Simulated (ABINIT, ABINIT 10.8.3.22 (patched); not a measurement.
# NaMgF3 (Pm-3m): making up for missing bands

Aim: few bands, with and without a completion of the sum over empty states, for NaMgF3 (Pm-3m).

Calculated with ABINIT 10.8.3.22 (patched build); LDA and many-body steps on it, plane waves.

**1. Set-up**

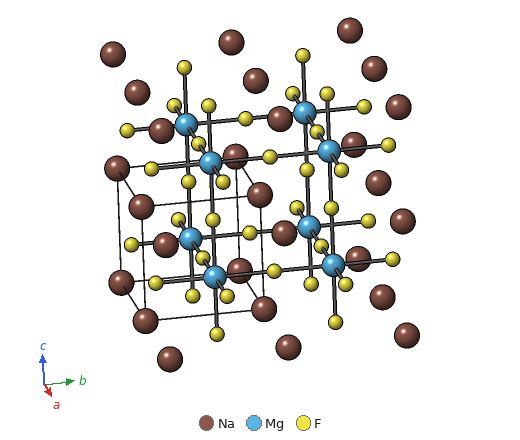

The cell as given, slightly off an axis (sodium brown, magnesium blue, fluorine yellow). 2×2×2 cells are drawn. Some periodic images of atoms are drawn too.

As a file:

```cif
data_structure
_symmetry_space_group_name_H-M 'P 1'
_symmetry_Int_Tables_number 1
_cell_length_a 3.9508
_cell_length_b 3.9508
_cell_length_c 3.9508
_cell_angle_alpha 90.000
_cell_angle_beta 90.000
_cell_angle_gamma 90.000
_cell_volume 61.67
loop_
_atom_site_label
_atom_site_type_symbol
_atom_site_fract_x
_atom_site_fract_y
_atom_site_fract_z
_atom_site_occupancy
Na1 Na 0.00000 0.00000 0.00000 1
Mg2 Mg 0.50000 0.50000 0.50000 1
F3 F 0.50000 0.50000 0.00000 1
F4 F 0.50000 0.00000 0.50000 1
F5 F 0.00000 0.50000 0.50000 1
```

The cell and positions are those that the Materials Project relaxed with its own functionals (PBE, PBE+U or r2SCAN), kept fixed.

**2. Empty states on the mesh, 2×2×2 mesh, 72 bands**

This step: ABINIT 10.8.3.22 (patched build); DFT, LDA, plane waves, norm-conserving pseudopotentials.

The sums over transitions need many empty states on a uniform mesh; this step solves for them.

Contents of run.abi:

```
acell 3*1.0 Angstrom
rprim 
  3.950839000000 0.000000000000 0.000000000000
  0.000000000000 3.950839000000 0.000000000000
  0.000000000000 0.000000000000 3.950839000000
ntypat 3
znucl 11 12 9
natom 5
typat 1 2 3 3 3
xred 
  0.000000000000 0.000000000000 0.000000000000
  0.500000000000 0.500000000000 0.500000000000
  0.500000000000 0.500000000000 0.000000000000
  0.500000000000 0.000000000000 0.500000000000
  0.000000000000 0.500000000000 0.500000000000
pp_dirpath "pseudos"
pseudos "Na.upf, Mg.upf, F.upf"
ecut 38
ngkpt 2 2 2
nshiftk 1
shiftk 0 0 0
kptopt 1
chksymbreak 0
iscf -2
irdden 1
istwfk *1
nband 72
nbdbuf 6
tolwfr 1e-09
nstep 60
prtvol 0
indata_prefix "in"
outdata_prefix "out"
tmpdata_prefix "tmp"
```

The run is started by

```console
> abinit run.abi > log
```

Numbers of over 12 decimals in the logs are rounded to 6 here.

The log of the run:

```text
.Version 10.8.3.22 of ABINIT. v10.8.2 released Aug 2026.

 Symmetries : space group Pm -3 m (#221); Bravais cP (primitive cubic)
[... echo of the input left out ...]
== DATASET  1 ==================================================================
-   mpi_nproc: 1, omp_nthreads: -1 (-1 if OMP is not activated)

--- !DatasetInfo
iteration_state: {dtset: 1, }
dimensions: {natom: 5, nkpt: 4, mband: 72, nsppol: 1, nspinor: 1, nspden: 1, mpw: 4700, }
cutoff_energies: {ecut:  38.0, pawecutdg:  -1.0, }
[...]
1.53053    1.53053    1.56971    1.56971    1.56971    1.59272    1.59272    1.59272
   1.69419    1.69419    1.69419    1.75596    1.75596    1.75596    1.77709    1.77709
 prteigrs : prtvol=0 or 1, do not print more k-points.

== END DATASET(S) ==============================================================
================================================================================

 -outvars: echo values of variables after computation  --------
            nband          72
             nkpt           4
          spgroup         221
 [... the other variables as echoed above ...]

 Calculation completed.
```

The job ended after 24 s (1 MPI rank of Arm Neoverse V1, shared host; peak memory 0.08 GiB).

Numbers from this step:

| Item | Value |
| --- | --- |
| gap | 5.650 eV |
| k of the valence top | 0.5, 0.5, 0.5 |
| k of the conduction bottom | 0, 0, 0 |
| least direct gap | 6.107 eV |
| k points computed | 4 |
| lowest point of the top converged band, above the valence top | 46.61 eV |

On this mesh the gap is 5.650 eV.

The density comes from a self-consistent run that is not shown.

**3. Screening, 2×2×2 mesh, 66 bands, screening to 122.5 eV**

The RPA dielectric matrix is built and inverted for each q.

This step: RPA screening on LDA, plane waves, norm-conserving pseudopotentials.

run.abi, as its differences from that of step 2:

```diff
@@ -23,10 +23,11 @@
 chksymbreak 0
-iscf -2
-irdden 1
 istwfk *1
-nband 72
-nbdbuf 6
-tolwfr 1e-09
-nstep 60
-prtvol 0
+occopt 1
+irdwfk 1
+optdriver 3
+nband 66
+ecuteps 4.5
+inclvkb 2
+awtr 1
+symchi 1
 indata_prefix "in"
```

The run is started by

```console
> abinit run.abi > log
```

The log of the run:

```text
.Version 10.8.3.22 of ABINIT. v10.8.2 released Aug 2026.

 Symmetries : space group Pm -3 m (#221); Bravais cP (primitive cubic)
[... echo of the input left out ...]
== DATASET  1 ==================================================================
-   mpi_nproc: 1, omp_nthreads: -1 (-1 if OMP is not activated)

--- !DatasetInfo
iteration_state: {dtset: 1, }
dimensions: {natom: 5, nkpt: 4, mband: 66, nsppol: 1, nspinor: 1, nspden: 1, mpw: 4700, }
cutoff_energies: {ecut:  38.0, pawecutdg:  -1.0, }
electrons: {nelect:   4.00000000E+01, charge:   0.00000000E+00, occopt:   1.00000000E+00, tsmear:   1.00000000E-02, }

 SCREENING: Calculation of the susceptibility and dielectric matrices

 Based on a program developped by R.W. Godby, V. Olevano, G. Onida, and L. Reining.
 Incorporated in ABINIT by V. Olevano, G.-M. Rignanese, and M. Torrent.
.Using double precision arithmetic ; gwpc =  8

[... cell and pseudopotentials left out ...]
--------------------------------------------------------------------------------

 ==== K-mesh for the wavefunctions ====
 Number of points in the irreducible wedge :     4
[... list of points left out ...]
 Together with 48 symmetry operations and time-reversal symmetry
 yields     8 points in the full Brillouin Zone.

 ==== Q-mesh for the screening function ====
 Number of points in the irreducible wedge :     4
[... list of points left out ...]
 Together with 48 symmetry operations and time-reversal symmetry
 yields     8 points in the full Brillouin Zone.

 setmesh: FFT mesh size selected  =    27x   27x   27
          total number of points  =        19683

 vcoul_init : cutoff-mode = AUXILIARY_FUNCTION
 q-points for optical limit:   1
     1)      0.000010    0.000020    0.000030

- screening: taking advantage of time-reversal symmetry
- Maximum band index for partially occupied states nbvw = 20
- Remaining bands to be divided among processors   nbcw = 46
- Number of bands treated by each node ~46

 Number of electrons calculated from density =   40.0000; Expected =   40.0000
 average of density, n =  0.096116
 r_s =    1.3543
 omega_plasma =   29.9057 [eV]

 calculating chi0 at frequencies [eV] :
  1    0.000000E+00    0.000000E+00
  2    0.000000E+00    2.990565E+01

--------------------------------------------------------------------------------
  q-point number  1        q = ( 0.000000, 0.000000, 0.000000) [r.l.u.]
--------------------------------------------------------------------------------
[... chi0 elements left out ...]
 For q-point:  0.000010 0.000020 0.000030
  dielectric constant =   1.9498
  dielectric constant without local fields =   2.0382

  Average fulfillment of the sum rule on Im[epsilon] for q-point    1 :     29.84  [%]
[... wings left out ...]
  q-point number  2        q = ( 0.500000, 0.000000, 0.000000) [r.l.u.]
--------------------------------------------------------------------------------
[... chi0 elements left out ...]
  Average fulfillment of the sum rule on Im[epsilon] for q-point    2 :     36.97  [%]

 [... 2 further q-points ...]
```

It took 15 s on 1 MPI rank; peak memory 0.21 GiB.

Numbers from this step:

```
ε∞ with local fields, on this mesh, along the program's q direction : 1.950
the same without local fields                                       : 2.038
plasma frequency                                                    : 29.91 eV
plane waves in the screening matrix                                 : 179
```

Local fields lower ε∞ by 4 %. On a Γ-centred mesh this coarse the value itself is usually too large, while a short band sum pulls it down.

**4. 66 bands**

The self-energy is evaluated for the states that the input lists, and the levels follow from it, in one-shot runs by the linearised quasiparticle equation.

This step: G0W0 on LDA, plane waves, norm-conserving pseudopotentials.

run.abi, as its differences from that of step 3:

```diff
@@ -26,8 +26,17 @@
 irdwfk 1
-optdriver 3
+optdriver 4
 nband 66
+gwcalctyp 0
+ecutsigx 38
+symsigma 1
+nkptgw 2
+kptgw 
+  0.5000000000 0.5000000000 0.5000000000
+  0.0000000000 0.0000000000 0.0000000000
+bdgw 
+  18 24
+  18 22
 ecuteps 4.5
-inclvkb 2
-awtr 1
-symchi 1
+irdscr 1
+ppmodel 1
 indata_prefix "in"
```

The run is started by

```console
> abinit run.abi > log
```

The log of the run:

```text
.Version 10.8.3.22 of ABINIT. v10.8.2 released Aug 2026.

 Symmetries : space group Pm -3 m (#221); Bravais cP (primitive cubic)
[... echo of the input left out ...]
== DATASET  1 ==================================================================
-   mpi_nproc: 1, omp_nthreads: -1 (-1 if OMP is not activated)

--- !DatasetInfo
iteration_state: {dtset: 1, }
dimensions: {natom: 5, nkpt: 4, mband: 66, nsppol: 1, nspinor: 1, nspden: 1, mpw: 4700, }
cutoff_energies: {ecut:  38.0, pawecutdg:  -1.0, }
electrons: {nelect:   4.00000000E+01, charge:   0.00000000E+00, occopt:   1.00000000E+00, tsmear:   1.00000000E-02, }

 SIGMA: Calculation of the GW corrections

 Based on a program developped by R.W. Godby, V. Olevano, G. Onida, and L. Reining.
 Incorporated in ABINIT by V. Olevano, G.-M. Rignanese, and M. Torrent.
.Using double precision arithmetic ; gwpc =  8

[... cell and pseudopotentials left out ...]
--------------------------------------------------------------------------------

 ==== K-mesh for the wavefunctions ====
 Number of points in the irreducible wedge :     4
[... list of points left out ...]
 Together with 48 symmetry operations and time-reversal symmetry
 yields     8 points in the full Brillouin Zone.

 ==== Q-mesh for screening function ====
 Number of points in the irreducible wedge :     4
[... list of points left out ...]
 Together with 48 symmetry operations and time-reversal symmetry
 yields     8 points in the full Brillouin Zone.

 vcoul_init : cutoff-mode = AUXILIARY_FUNCTION
 q-points for optical limit:   1
     1)      0.000010    0.000020    0.000030
 setmesh: FFT mesh size selected  =    45x   45x   45
          total number of points  =        91125

 Number of electrons calculated from density =   40.0000; Expected =   40.0000
 average of density, n =  0.096116
 r_s =    1.3543
 omega_plasma =   29.9057 [eV]

 === KS Band Gaps ===
  >>>> For spin  1
   Minimum direct gap =   6.1069 [eV], located at k-point      :   0.0000  0.0000  0.0000
   Fundamental gap    =   5.6505 [eV], Top of valence bands at :   0.5000  0.5000  0.5000
                                       Bottom of conduction at :   0.0000  0.0000  0.0000
 SIGMA fundamental parameters:
 PLASMON POLE MODEL  1
 number of plane-waves for SigmaX                 4697
 number of plane-waves for SigmaC and W            179
 number of plane-waves for wavefunctions          4697
 number of bands                                    66
 number of independent spin polarizations            1
 number of spinorial components                      1
 number of k-points in IBZ                           4
 number of q-points in IBZ                           4
 number of symmetry operations                      48
 number of k-points in BZ                            8
 number of q-points in BZ                            8
 number of frequencies for dSigma/dE                 9
 frequency step for dSigma/dE [eV]                0.25
 number of omega for Sigma on real axis              0
 max omega for Sigma on real axis  [eV]           0.00
 zcut for avoiding poles [eV]                     0.10

 EPSILON^-1 parameters (SCR file):
 dimension of the eps^-1 matrix on file            179
 dimension of the eps^-1 matrix used               179
 number of plane-waves for wavefunctions          4697
 number of bands                                    66
 number of q-points in IBZ                           4
 number of frequencies                               2
 number of real frequencies                          1
 number of imag frequencies                          1

 matrix elements of self-energy operator (all in [eV])

 Perturbative Calculation

--- !SelfEnergy_ee
iteration_state: {dtset: 1, }
kpoint     : [   0.500,    0.500,    0.500, ]
spin       : 1
KS_gap     :    9.965
QP_gap     :   14.653
Delta_QP_KS:    4.688
data: !SigmaeeData |
     Band     E0 <VxcDFT>   SigX SigC(E0)      Z dSigC/dE  Sig(E)    E-E0       E
       18  -1.120 -22.707 -30.255   4.919   0.821  -0.218 -24.867  -2.160  -3.280
       19  -1.120 -22.707 -30.255   4.919   0.821  -0.218 -24.867  -2.160  -3.280
       20  -1.120 -22.707 -30.255   4.919   0.821  -0.218 -24.867  -2.160  -3.280
       21   8.845  -8.476  -3.052  -2.633   0.906  -0.104  -5.948   2.528  11.373
       22  11.369 -10.675  -4.721  -2.789   0.894  -0.118  -7.845   2.830  14.200
       23  11.369 -10.675  -4.721  -2.789   0.894  -0.118  -7.845   2.830  14.200
[...]
--- !SelfEnergy_ee
iteration_state: {dtset: 1, }
kpoint     : [   0.000,    0.000,    0.000, ]
spin       : 1
KS_gap     :    6.107
QP_gap     :   10.581
Delta_QP_KS:    4.474
data: !SigmaeeData |
     Band     E0 <VxcDFT>   SigX SigC(E0)      Z dSigC/dE  Sig(E)    E-E0       E
[...]
20  -1.576 -22.397 -29.913   4.841   0.823  -0.215 -24.598  -2.201  -3.777
       21   4.530 -10.163  -5.208  -2.431   0.901  -0.110  -7.889   2.274   6.804
       22  11.776 -12.005  -5.502  -2.873   0.888  -0.127  -8.783   3.222  14.998

== END DATASET(S) ==============================================================
================================================================================

 -outvars: echo values of variables after computation  --------
           etotal      0.0000000000E+00
            nband          66
             nkpt           4
          spgroup         221
 [... the other variables as echoed above ...]

 Calculation completed.
```

Run time: 9 s. Hardware: 1 MPI rank; peak memory 0.25 GiB.

Numbers from this step:

```yaml
g0w0_gap_on_the_points_computed: 10.08 eV
starting_gap_on_the_mesh: 5.650 eV
k_of_the_valence_top: 0.5, 0.5, 0.5
k_of_the_conduction_bottom: 0, 0, 0
z_at_the_valence_top: 0.821
z_at_the_conduction_bottom: 0.901
least_direct_g0w0_gap_on_the_computed_points: 10.58 eV
```

The gap on the mesh goes from 5.65 eV to 10.08 eV, a correction of +4.43 eV.

**5. Screening, 2×2×2 mesh, 28 bands, screening to 122.5 eV**

This step: RPA screening on LDA, plane waves, norm-conserving pseudopotentials.

run.abi, as its differences from that of step 4:

```diff
@@ -26,17 +26,8 @@
 irdwfk 1
-optdriver 4
-nband 66
-gwcalctyp 0
-ecutsigx 38
-symsigma 1
-nkptgw 2
-kptgw 
-  0.5000000000 0.5000000000 0.5000000000
-  0.0000000000 0.0000000000 0.0000000000
-bdgw 
-  18 24
-  18 22
+optdriver 3
+nband 28
 ecuteps 4.5
-irdscr 1
-ppmodel 1
+inclvkb 2
+awtr 1
+symchi 1
 indata_prefix "in"
```

The run is started by

```console
> abinit run.abi > log
```

The log of the run:

```text
.Version 10.8.3.22 of ABINIT. v10.8.2 released Aug 2026.

 Symmetries : space group Pm -3 m (#221); Bravais cP (primitive cubic)
[... echo of the input left out ...]
== DATASET  1 ==================================================================
-   mpi_nproc: 1, omp_nthreads: -1 (-1 if OMP is not activated)

--- !DatasetInfo
iteration_state: {dtset: 1, }
dimensions: {natom: 5, nkpt: 4, mband: 28, nsppol: 1, nspinor: 1, nspden: 1, mpw: 4700, }
cutoff_energies: {ecut:  38.0, pawecutdg:  -1.0, }
electrons: {nelect:   4.00000000E+01, charge:   0.00000000E+00, occopt:   1.00000000E+00, tsmear:   1.00000000E-02, }

 SCREENING: Calculation of the susceptibility and dielectric matrices

 Based on a program developped by R.W. Godby, V. Olevano, G. Onida, and L. Reining.
 Incorporated in ABINIT by V. Olevano, G.-M. Rignanese, and M. Torrent.
.Using double precision arithmetic ; gwpc =  8

[... cell and pseudopotentials left out ...]
--------------------------------------------------------------------------------

 ==== K-mesh for the wavefunctions ====
 Number of points in the irreducible wedge :     4
[... list of points left out ...]
 Together with 48 symmetry operations and time-reversal symmetry
 yields     8 points in the full Brillouin Zone.

 ==== Q-mesh for the screening function ====
 Number of points in the irreducible wedge :     4
[... list of points left out ...]
 Together with 48 symmetry operations and time-reversal symmetry
 yields     8 points in the full Brillouin Zone.

 setmesh: FFT mesh size selected  =    27x   27x   27
          total number of points  =        19683

 vcoul_init : cutoff-mode = AUXILIARY_FUNCTION
 q-points for optical limit:   1
     1)      0.000010    0.000020    0.000030

- screening: taking advantage of time-reversal symmetry
- Maximum band index for partially occupied states nbvw = 20
- Remaining bands to be divided among processors   nbcw = 8
- Number of bands treated by each node ~8

 Number of electrons calculated from density =   40.0000; Expected =   40.0000
 average of density, n =  0.096116
 r_s =    1.3543
 omega_plasma =   29.9057 [eV]

 calculating chi0 at frequencies [eV] :
  1    0.000000E+00    0.000000E+00
  2    0.000000E+00    2.990565E+01

--------------------------------------------------------------------------------
  q-point number  1        q = ( 0.000000, 0.000000, 0.000000) [r.l.u.]
--------------------------------------------------------------------------------
[... chi0 elements left out ...]
 For q-point:  0.000010 0.000020 0.000030
  dielectric constant =   1.6797
  dielectric constant without local fields =   1.7107

  Average fulfillment of the sum rule on Im[epsilon] for q-point    1 :      5.80  [%]
[... wings left out ...]
  q-point number  2        q = ( 0.500000, 0.000000, 0.000000) [r.l.u.]
--------------------------------------------------------------------------------
[... chi0 elements left out ...]
  Average fulfillment of the sum rule on Im[epsilon] for q-point    2 :      8.92  [%]

 [... 2 further q-points ...]
```

Wall time 4.9 s (1 MPI rank); peak memory 0.2 GiB.

This step gave:

```yaml
eps_infinity_with_local_fields_on_this_mesh_along_the_program_s_q_direction: 1.680
the_same_without_local_fields: 1.711
plasma_frequency: 29.91 eV
plane_waves_in_the_screening_matrix: 179
```

(Part 1 of 2 ends here.)

[Paths, hosts, dates, memory and timing lines, banners, echoed tables and standing remarks are left out of the program output.]

[Logs are printed without paths, hosts, clocks, repeated set-up lines and the standing remarks that a program may print on its own settings, such as how far it seeks lower states.]

[Runs of the session that timed out or met a known fault of the program may be left out.]

[Hosts, paths, dates, database ids (printed as entryN), source tags and the programs' standing remarks are cut or masked in the printed files.]

[G0W0 gaps are taken among the corrected bands and points alone; a level outside them can change the order at an edge.]

[Where the unnamed code stands beside ABINIT at settings called matched, ABINIT's density can come from a denser mesh and the files from another edition; pairs whose starting gaps differed by over 0.03 eV were left out, so agreement reads better than it is.]
